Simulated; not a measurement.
# Charge state +1 of C_Si-V_C (Si site 2) axial in SiC (P6_3mc), part 2 of 2

Aim: the structure, spin and electronic states of C_Si-V_C (Si site 2) axial in SiC (P6_3mc) with charge +1. The model is a cell of 96 host atoms with 1 site emptied and 1 C put on a site of the host.

Plane-wave PAW DFT, PBE; relaxation and single points of a defect supercell at fixed charge in a uniform background.

So far. Step 2 (Geometry, PBE): Among the atoms that came to bonding distance: C65–C80 1.57 Å (from 1.90); C88–C80 1.57 Å (from 1.90); C90–C80 1.57 Å (from 1.90).

## Step 3: Single point on the relaxed structure

Level of this step: plane-wave PAW DFT, PBE; single point of a charged defect supercell on the structure relaxed with PBE.

This run also reports how far each state near the gap is spread, and the spin density at the nuclei.

Input file qp1_M1.point/input.yaml:

```yaml
crystal:
  checkpoint: "../qp1_M1.relax_smeared.run"
  host: checkpoint
total_charge: 1
basis:
  ecutwfc: 420
  xc_grid: 2
hamiltonian:
  xc: pbe
kpoints:
  mp_grid: { grid: [1, 1, 1] }
magnetization:
  spin_polarized: true
  initial_magnetization: 1
  spin_locking: { lock_magnetization: hard }
scf:
  occupations: { method: fermi_dirac, width: 0.01 }
  max_iter: 60
output:
  forces: true
  eigenvalues: true
  charged_corrections:
    epsilon: [7.02, 7.02, 7.32]
    static_epsilon: [10.34, 10.34, 11.03]
    defect_position: [0.666667, 0.5, 0.843921]
  eigenstates: { localisation: true }
  populations: true
  efg: {}
checkpoint:
  read: "../qp1_M1.relax_smeared.run"
  write: "../qp1_M1.point.run"
  compress: false
  write_wavefunctions: false
  write_every: 100000
```

On the command line:

```bash
$ dft run input.yaml --threads 4 --pin off --max-ram 9420MiB --backend cpu --events-out ev --progress --plain --runs-dir out
```

Numbers of over 12 decimals in the logs are rounded to 6 here.

Output:

```text
[...]
crystal.checkpoint: the structure is that of <dir>, a `relax` run, at its step 7: its result, under pbe at a charge of 1 e; 95 atoms read, 0 with a starting moment; crystal.structure_sha256 for this input is
[...]
Crystal: 95 atoms, lattice volume = 1007.783 Å³
Basis set: ecut = 420 eV, 19671 PW (Γ), exchange–correlation on 144×144×144 points (8 copies of the dense FFT grid, shifted against one another)
Bands: 285, of which v1, the nominal top of the filled ones, is band 190 counted from 1 (189 counted from 0)
Symmetry: 1 space group operations
[...]
k-points: 1
[...]
Starting moments: Σ|m| = 1 μB on 95 of 95 sites; this step starts from the density that it was given
[...]
SCF iter   1: F=—  HF=-41951.490803 eV  |F-HF|=—  |Δ(HF+E_count)|=         —  Δρ=1.94e-7 (↑1.94e-7 ↓1.93e-7)  dr2=1.07e-9  dr2_m=1.23e-10  M=1.000 μB ∫|m|=1.183 μB  β_m=0.30  ethr=1.20e-12  ⟨swp⟩=3.5  Hψ=1338  notcnv=0
[...]
SCF iter   2: F=-41951.490803 eV  HF=-41951.490803 eV  |F-HF|=2.98e-10  |Δ(HF+E_count)|=  2.33e-10  Δρ=1.48e-7 (↑1.48e-7 ↓1.47e-7)  dr2=6.38e-10  dr2_m=7.21e-11  M=1.000 μB ∫|m|=1.183 μB  ethr=1.00e-12  ⟨swp⟩=1.0  Hψ=578  notcnv=0
SCF 1 converged in 2 iterations: F = -41951.490803 eV  dr2 = 6.38e-10
[...]
SCF converged after 2 iterations
Magnetization: 1.0000 μB (190.0000 up, 189.0000 down)
Absolute magnetization: 1.1863 μB (∫|ρ↑−ρ↓|, with the PAW one-centre terms)
[...]
Per-site moments (μB) at R_I (Å): [(0.000345271, 0.780393), (0.000345384, 0.780386), (0.000981848, 0.779871), [... 92 left out ...]
Free energy (F): -41951.490803 eV
[...]
Internal energy: -41951.490803 eV  (E = F + TS)
E sigma→0 (E₀):  -41951.490803 eV
Fermi energy:    10.698231 (↑ 10.857760, ↓ 10.024803) eV
[...]
--- Forces (eV/Å), atoms counted from 1 ---
  atom   1  Si    -0.00035463     0.00079094     0.00281583
  atom   2  Si    -0.00102595    -0.00025860     0.00104488
  [... 28 atoms left out ...]
  atom  31  Si     0.00502709     0.00275629    -0.00091431
  [... 27 atoms left out ...]
  atom  59  Si     0.00302863    -0.00019939    -0.00121429
  [... 5 atoms left out ...]
  atom  65  C     -0.00102285     0.00290696    -0.00260120
  [... 13 atoms left out ...]
  atom  79  Si    -0.00433498     0.00163172    -0.00030904
  atom  80  C      0.00062962    -0.00108146     0.00057251
  atom  81  Si    -0.00376888     0.00246174    -0.00074396
  atom  82  Si    -0.00189737    -0.00248193     0.00174329
  [... 1 atom left out ...]
  atom  84  Si     0.00014521     0.00218373     0.00066219
  [... 3 atoms left out ...]
  atom  88  C      0.00187578     0.00173347    -0.00048959
  [... 1 atom left out ...]
  atom  90  C      0.00159493    -0.00023167    -0.00422994
  [... 5 atoms left out ...]
  max |Σ_I F_I| component: 8.57e-6 eV/Å
--- PAW observables at the nuclei: V_zz in 10²¹ V/m², potentials from the cell's mean, atoms counted from 1 ---
  [... 60 lines on atoms farther from the defect left out ...]
  atom  31  Si V_zz =    +1.061457   η = 0.6377   by run symmetry: allowed
            electrostatic potential = -1361.523848 V   contact ρ = 12807.167266 e/Å³   contact ρ_s (e/Å³): all electrons +0.074500, valence +0.075663
  [... 54 lines on atoms farther from the defect left out ...]
  atom  59  Si V_zz =    +6.581735   η = 0.0587   by run symmetry: allowed
[...]
atom  65  C  V_zz =    +1.547978   η = 0.4244   by run symmetry: allowed
[...]
atom  79  Si V_zz =    +1.061237   η = 0.6373   by run symmetry: allowed
[...]
atom  80  C  V_zz =    +0.136519   η = 0.0077   by run symmetry: allowed
[...]
atom  81  Si V_zz =    +1.061747   η = 0.6379   by run symmetry: allowed
[...]
atom  82  Si V_zz =    +6.577440   η = 0.0582   by run symmetry: allowed
[...]
atom  84  Si V_zz =    +6.582440   η = 0.0585   by run symmetry: allowed
[...]
atom  88  C  V_zz =    +1.547375   η = 0.4244   by run symmetry: allowed
[...]
atom  90  C  V_zz =    +1.546985   η = 0.4249   by run symmetry: allowed
[...]
F Makov-Payne    = n/a  (the rows are of the electrons' constant alone; dft place-levels tells what screens the charge)
[...]
--- Band table (eV) ---
[...]
--- Löwdin populations: 95 sites ---
  site symbol       q [e]    m [muB]
     0     Si      2.9334     0.0021
     1     Si      2.9334     0.0021
  [... 28 atoms left out ...]
    30     Si      2.9710     0.0188
  [... 27 atoms left out ...]
    58     Si      3.1397     0.0064
  [... 5 atoms left out ...]
    64      C      4.6670    -0.0013
  [... 13 atoms left out ...]
    78     Si      2.9709     0.0188
    79      C      3.9933     0.4895
    80     Si      2.9709     0.0188
    81     Si      3.1399     0.0064
  [... 1 atom left out ...]
    83     Si      3.1397     0.0064
  [... 3 atoms left out ...]
    87      C      4.6670    -0.0013
  [... 1 atom left out ...]
    89      C      4.6670    -0.0013
  [... 5 atoms left out ...]
  spilling = 0.009620 (of n_electrons = 379.000000)
```

It took 34 s on 4 threads of Arm Neoverse N1, shared host; peak memory 1.7 GiB; 2.1 min of CPU time.

From eigenstates.tsv, first k-point; energies on the run's zero. The participation number counts the atoms that a state is spread over, of 95; bands count from 0.

| spin | band | energy (eV) | occupation | participation | largest share on | share |
| --- | --- | --- | --- | --- | --- | --- |
| down | 183 | 8.378 | 1.00 | 56.5 | C43 | 0.03 |
| down | 184 | 8.565 | 1.00 | 45.9 | C40 | 0.05 |
| down | 185 | 8.565 | 1.00 | 45.9 | C18 | 0.05 |
| down | 186 | 8.976 | 1.00 | 61.4 | C23 | 0.02 |
| down | 187 | 9.094 | 1.00 | 56.8 | C67 | 0.03 |
| down | 188 | 9.095 | 1.00 | 56.8 | C92 | 0.03 |
| down | 189 | 10.948 | 0.00 | 17.9 | C80 | 0.21 |
| down | 190 | 11.287 | 0.00 | 19.2 | Si59 | 0.14 |
| down | 191 | 11.287 | 0.00 | 19.2 | Si82 | 0.17 |
| down | 192 | 11.603 | 0.00 | 61.4 | Si84 | 0.07 |
| down | 193 | 11.603 | 0.00 | 61.6 | Si82 | 0.06 |
| up | 184 | 8.561 | 1.00 | 45.9 | C40 | 0.05 |
| up | 185 | 8.561 | 1.00 | 45.9 | C18 | 0.05 |
| up | 186 | 8.931 | 1.00 | 58.4 | C80 | 0.03 |
| up | 187 | 9.091 | 1.00 | 56.8 | C67 | 0.03 |
| up | 188 | 9.091 | 1.00 | 56.8 | C92 | 0.03 |
| up | 189 | 10.448 | 1.00 | 10.9 | C80 | 0.28 |
| up | 190 | 11.274 | 0.00 | 19.0 | Si59 | 0.14 |
| up | 191 | 11.274 | 0.00 | 19.0 | Si82 | 0.17 |
| up | 192 | 11.554 | 0.00 | 66.0 | C80 | 0.03 |
| up | 193 | 11.599 | 0.00 | 67.6 | Si84 | 0.06 |
| up | 194 | 11.599 | 0.00 | 67.8 | Si82 | 0.05 |

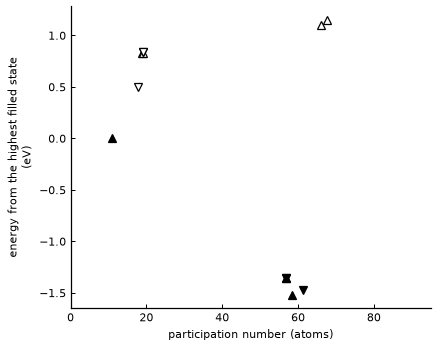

States next to the filling edge at the first k-point: energy against spread. Filled marks are occupied, open marks empty; triangles up and down are the spins.

Under PBE at the zone centre alone, the highest filled state is spin up, spread over 11 of 95 atoms, and the lowest empty one, 0.50 eV above it, is spin down, spread over 18 of 95 atoms.

Valence electrons by atom (Löwdin), nearest atoms first, with the excess over far atoms of the same element, which can also hold differences between inequivalent host sites (the log counts sites from 0):

| atom | distance from the centre (Å) | electrons | excess |
| --- | --- | --- | --- |
| C80 | 1.44 | 3.993 | -0.976 |
| C90 | 2.21 | 4.667 | -0.303 |
| C88 | 2.22 | 4.667 | -0.303 |
| C65 | 2.22 | 4.667 | -0.303 |
| Si84 | 2.42 | 3.140 | 0.198 |
| Si82 | 2.43 | 3.140 | 0.198 |
| Si59 | 2.44 | 3.140 | 0.198 |
| Si81 | 3.16 | 2.971 | 0.029 |

The largest moments in the atoms' spheres: C80 0.21, C43 0.01, C68 0.01, C45 0.01, Si75 0.01, Si50 0.01 μB.

Isotropic hyperfine couplings from the contact spin densities (Fermi contact term with core polarisation, no dipolar part), the largest:

| atom | isotope | distance from the centre (Å) | contact spin density (e/Å³) | A (MHz) |
| --- | --- | --- | --- | --- |
| C80 | 13C | 1.44 | 0.346 | 57.7 |
| Si75 | 29Si | 3.91 | 0.372 | -49.0 |
| Si50 | 29Si | 3.92 | 0.372 | -49.0 |
| Si73 | 29Si | 3.91 | 0.372 | -49.0 |
| C43 | 13C | 5.43 | 0.103 | 17.2 |
| C68 | 13C | 5.43 | 0.103 | 17.2 |
| C45 | 13C | 5.43 | 0.103 | 17.2 |
| C40 | 13C | 3.93 | 0.0876 | 14.6 |
| C89 | 13C | 3.91 | 0.0875 | 14.6 |
| C18 | 13C | 3.93 | 0.0875 | 14.6 |

From the caveats of place-levels on the PBE run of this state at the zone centre alone, each cut to its opening words:

- charge +1 (1 μB): it parts from the run at its places by a charge that spreads by about 2.6 Å along one vector (1.6 Å or more is wide), by its potential at epsilon [7.02, 7.02, [...]
- charge +1 (1 μB): its only k-point is the zone centre, where a defect's energies can be off by tenths of an eV or more
- charge +1 (1 μB): flagged: stability check not made

## Step 4: Outcome

```json
{
  "charge": "+1",
  "total moment": "1.00 μB, locked in the input",
  "energy gained in the first finished relaxation of this state as set up": "5.21 eV, from the randomly displaced start",
  "largest displacement from the ideal sites": "0.49 Å",
  "atoms nearest to the centre": "C 1.44, C 2.21, C 2.22, C 2.22, Si 2.42, Si 2.43, Si 2.44 Å",
  "correction by place-levels, image charge and alignment (PBE)": "-0.04 eV",
  "highest filled state at the first k-point": "spin up, spread over 11 of 95 atoms",
  "lowest empty state at the first k-point": "0.50 eV above it, spin down, spread over 18 of 95 atoms",
  "largest contact hyperfine coupling": "58 MHz (13C, C80)"
}
```

In words: At charge +1 the cell relaxes by 5.21 eV from its start (a figure that depends in part on that start) in its first finished relaxation; after the last one (PBE) atoms stand up to 0.49 Å from the ideal sites; at the first k-point the highest filled state is spread over 11 of 95 atoms and the lowest empty one lies 0.50 eV above it. place-levels (PBE) holds charge +1 at 1 μB, and puts (+1/0) at 1.64 eV above the valence top, with a gap of 2.22 eV. The energy fell by 5.209 eV from the randomly displaced start; against the sites as typed, C80 ends farthest off, by 0.49 Å, once the mean shift is taken out. Against a neutral run at the same places, place-levels reads the difference in charge as wide (2.61 Å where it is widest against the cell, wide from 1.61 Å); the carrier so read can be that of either run. Keep in mind: sampling at the zone centre alone can move energies of charged and open-shell states by tenths of an eV or more in cells of this size; PBE makes the gap too small and tends to spread out bound carriers.

[Logs are printed without paths, hosts, clocks, repeated set-up lines and the standing remarks that a program may print on its own settings, such as how far it seeks lower states.]

[Hosts, paths, dates, database ids (printed as entryN), source tags and the programs' standing remarks are cut or masked in the printed files.]

[A defect's name tells the site on which it was built; relaxed atoms can leave that site.]

[For some hosts the program warned that the k-mesh of the response run may be too coarse for force constants and the static dielectric constant; such warnings are not shown here.]
